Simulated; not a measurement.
**K2AgSbI6: single-point calculation**

System: K2AgSbI6 (Fm-3m, 10 atoms in the cell).
Method: DFT r2SCAN, scalar-relativistic, plane waves, PAW, no spin polarisation.

The structure derives from a Materials Project entry.

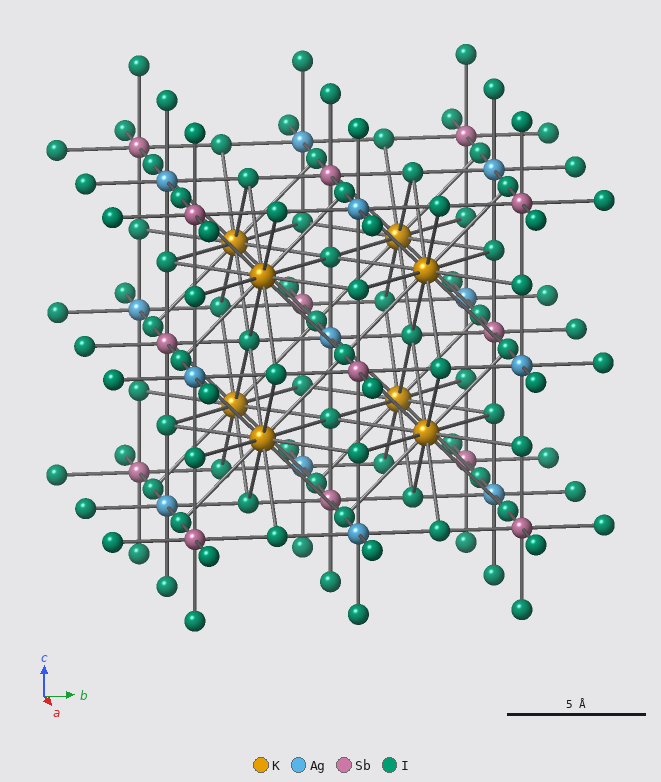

Figure 1. The structure (ball-and-stick view of the cell 4 times as large as that of the calculation, set on its symmetry axes, seen at an oblique angle; bonded neighbours outside the cell are drawn too). An atom can appear more than once, as a periodic image. Near neighbours in the periodic cell (some may lie outside the picture): K has 12 I at 4.26 Å; Ag has 6 I at 2.99 Å; Sb has 6 I at 3.03 Å; I has 1 Ag at 2.99 Å, 4 K at 4.26 Å and 1 Sb at 3.03 Å.

## Input
```yaml
crystal:
  lattice:
    - [0.0, 6.018643, 6.018643]
    - [6.018643, 0.0, 6.018643]
    - [6.018643, 6.018643, 0.0]
  atoms:
    - { symbol: K, position: [0.75, 0.75, 0.75] }
    - { symbol: K, position: [0.25, 0.25, 0.25] }
    - { symbol: Ag, position: [0.5, 0.5, 0.5] }
    - { symbol: Sb, position: [0.0, 0.0, 0.0] }
    - { symbol: I, position: [0.748463, 0.251537, 0.251537] }
    - { symbol: I, position: [0.251537, 0.251537, 0.748463] }
    - { symbol: I, position: [0.251537, 0.748463, 0.748463] }
    - { symbol: I, position: [0.251537, 0.748463, 0.251537] }
    - { symbol: I, position: [0.748463, 0.251537, 0.748463] }
    - { symbol: I, position: [0.748463, 0.748463, 0.251537] }
basis:
  ecutwfc: 500
  fft_grid_basis: typed
kpoints:
  mp_grid: { grid: [4, 4, 4] }
hamiltonian:
  xc: r2scan
  pseudopotentials: { kind: paw }
scf:
  occupations: { method: gaussian, width: 0.05 }
output:
  forces: true
  stress: true
  eigenvalues: true
  bader: true
  write_density: true
  volumetric_format: npy
```

Run as:
```bash
dft run input.yaml --threads 2 --pin off --max-ram 4096MiB --backend cpu --events-out ev --progress --plain --runs-dir out
```

## Output
```
Engine: dft, aarch64-unknown-linux-gnu
Pseudopotentials: kind: paw
Pseudopotential: K, paw, valence charge 9, recommended cutoff 500 eV (meta_gga), K.paw
Pseudopotential: Ag, paw, valence charge 19, recommended cutoff 500 eV (meta_gga), Ag.paw
Pseudopotential: Sb, paw, valence charge 15, recommended cutoff 500 eV (meta_gga), Sb.paw
Pseudopotential: I, paw, valence charge 17, recommended cutoff 500 eV (meta_gga), I.paw
Functional definition: r2SCAN
  parameter k0 = 0.174
  parameter k1 = 0.065
  parameter a1 = 4.9479
  exchange = r2scan_x(k0 = k0, k1 = k1, a1 = a1)
  correlation = r2scan_c
Crystal: 10 atoms, lattice volume = 436.039 Å³
Basis set: ecut = 500 eV, 11017 PW (Γ), exchange–correlation on 256×256×256 points (64 copies of the dense FFT grid, shifted against one another)
Bands: 93, of which v1, the nominal top of the filled ones, is band 77 counted from 1 (76 counted from 0)
Symmetry: 48 space group operations
Space group: Fm-3m (ITA 225), of the structure as read, at distance tolerance 7.6e-5 Å
k-points: 8 of 64
Non-local potential: K, projectors of the file, l = 0: 3, l = 1: 2, l = 2: 2
Non-local potential: Ag, projectors of the file, l = 0: 3, l = 1: 2, l = 2: 2, l = 3: 1
Non-local potential: Sb, projectors of the file, l = 0: 2, l = 1: 2, l = 2: 2, l = 3: 2
Non-local potential: I, projectors of the file, l = 0: 2, l = 1: 2, l = 2: 2, l = 3: 2
PAW form: soft (Blöchl's): semilocal exchange-correlation on the pseudo side does not see the compensation charge
PAW frozen core: K, regenerated for the run's functional (the file was generated under x = pbe(κ = 0.804, μ = 0.2195149727645171), c = pbe(β = 0.06672455060314922))
PAW frozen core: Ag, regenerated for the run's functional (the file was generated under x = pbe(κ = 0.804, μ = 0.2195149727645171), c = pbe(β = 0.06672455060314922))
PAW frozen core: Sb, regenerated for the run's functional (the file was generated under x = pbe(κ = 0.804, μ = 0.2195149727645171), c = pbe(β = 0.06672455060314922))
PAW frozen core: I, regenerated for the run's functional (the file was generated under x = pbe(κ = 0.804, μ = 0.2195149727645171), c = pbe(β = 0.06672455060314922))
PAW one-centre angular grid: K, 302 points (default); XC on 160 Gauss nodes
PAW one-centre angular grid: Ag, 590 points (default); XC on 160 Gauss nodes
PAW one-centre angular grid: Sb, 590 points (default); XC on 160 Gauss nodes
PAW one-centre angular grid: I, 590 points (default); XC on 160 Gauss nodes
Initial density: superposition of atomic densities (neutral atoms: chi_scale 0, normalization atom), corrected by the library's trained network
Initial wavefunctions: pseudopotential atomic-orbital guess
Functional: x = r2scan, c = r2scan; τ floored in thin density (d = 2e-4 eV/Å³)
SCF iter   1: F=—  HF=-62364.529948 eV  |F-HF|=—  |Δ(HF+E_count)|=         —  Δρ=3.60e-3  dr2=6.62e-2  dr2_τ=7.34e-3  ethr=1.77e-3  ⟨swp⟩=8.2  Hψ=3214  notcnv=0  defer=26
preconditioner: auto → Resta (q_TF=auto, 2.294 Å⁻¹)  ε∞=2.7  [insulator: Δε(μ)=0.624 eV  Ē_g=11.420 eV  σ=0.050 eV  W_gap=1.00  n_scr=88 (ndim 8)  ℏωp=15.1 eV  f_vac=0.216  D(μ)=0.00/eV (n_scr^D=0)  ε∞_Penn≈2.7]
SCF iter   2: F=—  HF=-62364.553864 eV  |F-HF|=—  |Δ(HF+E_count)|=   2.39e-2  Δρ=1.69e-3  dr2=9.21e-3  dr2_τ=1.05e-3  ethr=4.30e-5  ⟨swp⟩=2.9  Hψ=1531  notcnv=0  defer=85
SCF iter   3: F=—  HF=-62364.553874 eV  |F-HF|=—  |Δ(HF+E_count)|=   9.80e-6  Δρ=8.08e-4  dr2=2.40e-3  dr2_τ=9.58e-5  ethr=5.98e-6  ⟨swp⟩=2.0  Hψ=1262  notcnv=0  defer=53
automatic band count: iteration 3 solves 89 bands in place of 93: the levels show a gap, and the empty bands left out lie too high to hold charge; the band table lists the bands solved (type scf.n_extra_bands for more)
SCF iter   4: F=—  HF=-62364.554283 eV  |F-HF|=—  |Δ(HF+E_count)|=   4.09e-4  Δρ=1.34e-4  dr2=9.95e-5  dr2_τ=5.01e-6  ethr=1.56e-6  ⟨swp⟩=2.0  Hψ=864  notcnv=0  defer=53
SCF iter   5: F=—  HF=-62364.554538 eV  |F-HF|=—  |Δ(HF+E_count)|=   2.54e-4  Δρ=3.92e-5  dr2=7.11e-6  dr2_τ=3.99e-7  ethr=6.46e-8  ⟨swp⟩=2.0  Hψ=899  notcnv=0  defer=53
SCF iter   6: F=—  HF=-62364.554540 eV  |F-HF|=—  |Δ(HF+E_count)|=   2.40e-6  Δρ=7.67e-6  dr2=4.29e-7  dr2_τ=5.82e-8  ethr=4.62e-9  ⟨swp⟩=2.0  Hψ=1267  notcnv=0  defer=53
SCF iter   7: F=-62364.554540 eV  HF=-62364.554540 eV  |F-HF|=9.37e-9  |Δ(HF+E_count)|=   2.47e-8  Δρ=2.75e-6  dr2=5.47e-8  dr2_τ=1.49e-9  ethr=6.49e-11  ⟨swp⟩=14.2  Hψ=3723  notcnv=0
SCF 1 converged in 7 iterations: F = -62364.554540 eV  dr2 = 5.47e-8
  greatest PAW one-centre occupation: 1.002 electrons in one spin orbital (limit 2), on the Ag atom at site 2 (counted from 0), in its partial waves of l = 1
SCF converged after 7 iterations
Free energy (F): -62364.554540 eV
Harris-Foulkes:  -62364.554540 eV  (|F-HF|=9.37e-9)
Internal energy: -62364.554540 eV  (E = F + TS)
E sigma→0 (E₀):  -62364.554540 eV
Fermi energy:    4.586309 eV
--- Per-component energies (eV) ---
  E_band       = -3473.459221
  E_kinetic    = 2368.264184
  E_local      = -21550.128406  (includes V_loc(G=0)·N_el)
  E_nonlocal   = -73.365004
  E_hartree    = 10401.936414
  E_xc         = -1294.986693
  E_vxc        = -1571.755739  (∫ρ·V_xc dr)
  E_paw        = -39132.286827  (= ΣΔE_a)
  E_vpaw       = -3548.766771  (= ΣTr[D̂ρ^β])
  E_aug_tail   = -0.000103  (compensation charges beyond the density's cutoff)
  E_vtau       = 98.418579  (kinetic-family band-sum trace: ∫τ·v_τ [+ j·A + Jᵃ·Aᵃ] dr)
  E_ewald      = -13084.030779
  E_core_change = 0.042674  (= ΣΔE_core)
  E_smearing   = -0.000000  (= −TS)
  E_closure    = -0.000000  (closes the sum)
  Σ components = -62364.554540   (vs F -62364.554540, Δ=0.00e0)
--- Forces (eV/Å), atoms counted from 1 ---
  atom   1  K      0.00000000    -0.00000000     0.00000000
  atom   2  K      0.00000000     0.00000000     0.00000000
  atom   3  Ag     0.00000000    -0.00000000    -0.00000000
  atom   4  Sb     0.00000000    -0.00000000     0.00000000
  atom   5  I     -0.03999422    -0.00000000    -0.00000000
  atom   6  I     -0.00000000     0.00000000    -0.03999422
  atom   7  I      0.03999422     0.00000000    -0.00000000
  atom   8  I     -0.00000000    -0.03999422    -0.00000000
  atom   9  I     -0.00000000     0.03999422    -0.00000000
  atom  10  I     -0.00000000    -0.00000000     0.03999422
  max |Σ_I F_I| component: 8.96e-18 eV/Å
--- Stress (GPa, compression-positive) ---
       -0.439683       0.000000       0.000000
        0.000000      -0.439683       0.000000
        0.000000       0.000000      -0.439683
  P = ⅓ Tr σ = -0.4397 GPa (-4.397 kbar)
--- Band table (eV; the first three rows and the last of 8) ---
  k-point 0: bands = ["-89.1691", "-51.8301", "-51.8301", "-51.8301", "-41.1407", "-41.1402", "-41.1402", "-41.1402", "-41.1402", "-41.1402", "-41.0915", "-41.0915", "-41.0915", "-41.0911", "-41.0911", "-41.0911", "-41.0909", "-41.0909", "-41.0909", "-41.0905", "-41.0905", "-41.0905", "-40.9598", "-40.9597", "-40.9597", "-40.9597", "-40.9596", "-40.9596", "-40.9588", "-40.9588", "-40.9587", "-40.9587", "-40.9587", "-40.9584", "-27.5176", "-27.5175", "-26.2026", "-26.2026", "-26.1976", "-26.1976", "-26.1976", "-10.1971", "-10.1971", "-10.1971", "-10.1955", "-10.1955", "-10.1955", "-8.9094", "-8.1347", "-8.1347", "-8.1347", "-7.9051", "-7.9051", "-5.0021", "0.0084", "0.0084", "0.0084", "0.1362", "0.1362", "0.4795", "0.4795", "0.4795", "1.4274", "1.7633", "1.7633", "1.7633", "2.7030", "2.7030", "2.7030", "2.8138", "2.8138", "2.8138", "3.4213", "3.4213", "3.4213", "3.4511", "3.4511", "6.0633", "6.0633", "6.0633", "7.4041", "7.9333", "8.9021", "9.1679", "9.1679", "9.5436", "9.5436", "9.5436", "10.2361"]
  k-point 1: bands = ["-89.1691", "-51.8302", "-51.8302", "-51.8302", "-41.1406", "-41.1403", "-41.1402", "-41.1402", "-41.1402", "-41.1402", "-41.0915", "-41.0914", "-41.0914", "-41.0911", "-41.0911", "-41.0911", "-41.0909", "-41.0909", "-41.0909", "-41.0906", "-41.0906", "-41.0906", "-40.9598", "-40.9597", "-40.9597", "-40.9597", "-40.9597", "-40.9597", "-40.9588", "-40.9588", "-40.9587", "-40.9587", "-40.9586", "-40.9584", "-27.5175", "-27.5175", "-26.2026", "-26.2026", "-26.1976", "-26.1976", "-26.1976", "-10.1979", "-10.1971", "-10.1971", "-10.1971", "-10.1959", "-10.1959", "-8.8447", "-8.2351", "-8.1094", "-8.1094", "-7.9331", "-7.9331", "-4.9016", "-0.3441", "-0.2583", "-0.2583", "0.5063", "0.5063", "0.5118", "0.6869", "0.6869", "1.6392", "1.8104", "1.8104", "1.8911", "2.5485", "2.5485", "2.7617", "2.7617", "2.7952", "2.8574", "2.8822", "2.8822", "3.3006", "3.3217", "3.3217", "5.4984", "6.7378", "6.7378", "7.8475", "8.2762", "9.2628", "9.4375", "9.4375", "9.7065", "9.8981", "9.8981", "10.2348"]
  k-point 2: bands = ["-89.1691", "-51.8302", "-51.8302", "-51.8301", "-41.1404", "-41.1404", "-41.1402", "-41.1402", "-41.1402", "-41.1402", "-41.0913", "-41.0913", "-41.0913", "-41.0913", "-41.0912", "-41.0912", "-41.0908", "-41.0908", "-41.0908", "-41.0908", "-41.0907", "-41.0907", "-40.9598", "-40.9598", "-40.9597", "-40.9597", "-40.9597", "-40.9597", "-40.9588", "-40.9588", "-40.9587", "-40.9587", "-40.9585", "-40.9585", "-27.5175", "-27.5175", "-26.2026", "-26.2026", "-26.1976", "-26.1976", "-26.1976", "-10.1989", "-10.1984", "-10.1967", "-10.1967", "-10.1967", "-10.1967", "-8.7533", "-8.3602", "-8.0713", "-8.0713", "-7.9739", "-7.9739", "-4.7994", "-0.6069", "-0.3565", "-0.3565", "0.5412", "0.5412", "0.5454", "1.5428", "1.5428", "1.5509", "1.5509", "1.5850", "2.0788", "2.0788", "2.0934", "2.3395", "2.3395", "3.0305", "3.0372", "3.0450", "3.0450", "3.1242", "3.1248", "3.1248", "4.8893", "7.3579", "7.3579", "8.6384", "8.6446", "9.4285", "9.5790", "9.8523", "9.8523", "10.0624", "10.0624", "10.3231"]
  k-point 7: bands = ["-89.1691", "-51.8302", "-51.8302", "-51.8302", "-41.1404", "-41.1404", "-41.1402", "-41.1402", "-41.1402", "-41.1402", "-41.0914", "-41.0914", "-41.0910", "-41.0910", "-41.0910", "-41.0910", "-41.0910", "-41.0910", "-41.0910", "-41.0910", "-41.0907", "-41.0907", "-40.9598", "-40.9597", "-40.9597", "-40.9597", "-40.9597", "-40.9597", "-40.9588", "-40.9588", "-40.9587", "-40.9587", "-40.9586", "-40.9586", "-27.5175", "-27.5175", "-26.2026", "-26.2026", "-26.1976", "-26.1976", "-26.1976", "-10.2014", "-10.2007", "-10.1972", "-10.1972", "-10.1949", "-10.1949", "-8.7201", "-8.2789", "-8.1432", "-8.1432", "-7.9933", "-7.9480", "-4.7720", "-0.4282", "0.2198", "0.2198", "0.2906", "0.2944", "0.5441", "0.5441", "0.5715", "1.7608", "1.7608", "1.7711", "1.9150", "2.2619", "2.2619", "2.3301", "2.6511", "2.6511", "2.6535", "2.7982", "2.8919", "3.0885", "3.0885", "4.1828", "6.3578", "6.5182", "6.5182", "9.0478", "9.3500", "9.3500", "9.5926", "9.6883", "10.2209", "10.2814", "10.2875", "10.2875"]
--- Bader charges: 10 sites ---
  site symbol  charge [e]  shift [e]
     0      K      0.9145     0.0000
     1      K      0.9145     0.0000
     2     Ag      0.4166     0.0000
     3     Sb      1.0198     0.0000
     4      I     -0.5442     0.0000
     5      I     -0.5442     0.0000
     6      I     -0.5442     0.0000
     7      I     -0.5442     0.0000
     8      I     -0.5442     0.0000
     9      I     -0.5442     0.0000
  estimated error of the sums over rays = 4.2e-4 e
```

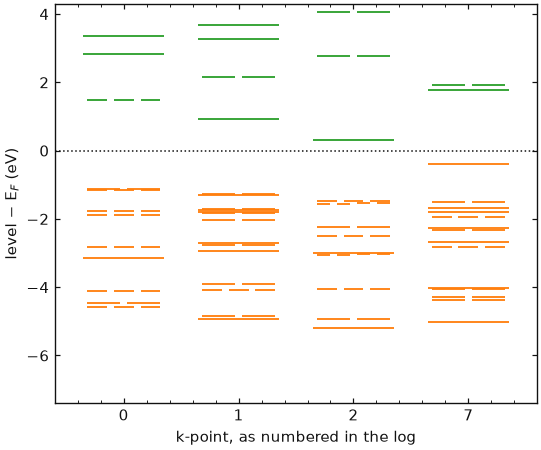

Figure 2. Kohn–Sham levels near the Fermi level (dotted) at the few k-points that the log prints; levels within 0.02 eV of each other stand side by side. Among these points the highest filled and lowest empty levels are 0.71 eV apart; the gap on the full mesh, 0.60 eV, has an edge at a point that isn't printed.

## Key numbers

```csv
quantity,value
outcome,converged
space group (tolerance 0.01 Å),Fm-3m (225)
electrons treated,154
free energy,−62364.5545 eV
Fermi energy,4.586 eV
gap on the k-point mesh,0.60 eV
pressure,−0.44 GPa
largest force (length of the vector),0.040 eV/Å
hardware,"2 threads of Arm Neoverse N1, 98 GiB of memory available, shared host"
wall time,78 s (CPU time 2.6 min)
peak memory,2 GiB
```
